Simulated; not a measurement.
# Ni on the Ga site in GaP: how the atoms around it move

Ni on the Ga site in GaP, a crystal with space group F4̄3m: neutral, in a supercell of 128 atoms whose total spin moment was set to 3 μB. The atoms were relaxed with PBE.

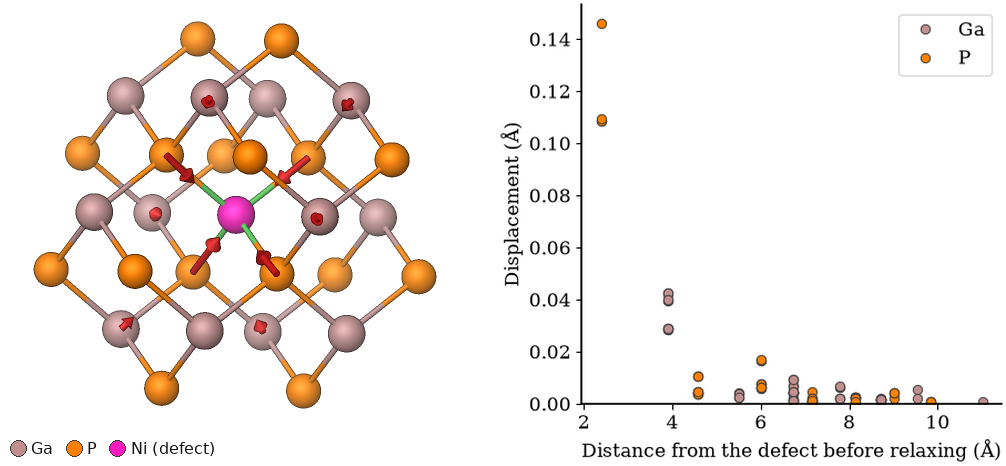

Left: the surroundings of the defect before relaxing, with arrows 10 times as long as the displacements. Right: how far each other atom moves.

The nearest neighbours of the Ni atom are four P. Their distance from it shrinks from 2.38 to 2.27 Å on average. The largest displacement of another atom is 0.15 Å; beyond 7.8 Å, half the shortest distance between a defect and its periodic image, no atom moves by more than 0.01 Å.

Measured cost: 25 s on 1 × NVIDIA GB200 (shared by up to 2 runs) with 32 threads of Arm Neoverse V2, shared host (relaxation of atoms, PBE, spin-polarised, Ga63NiP64, 128 atoms, k-mesh 1×1×1, cutoff 420 eV).
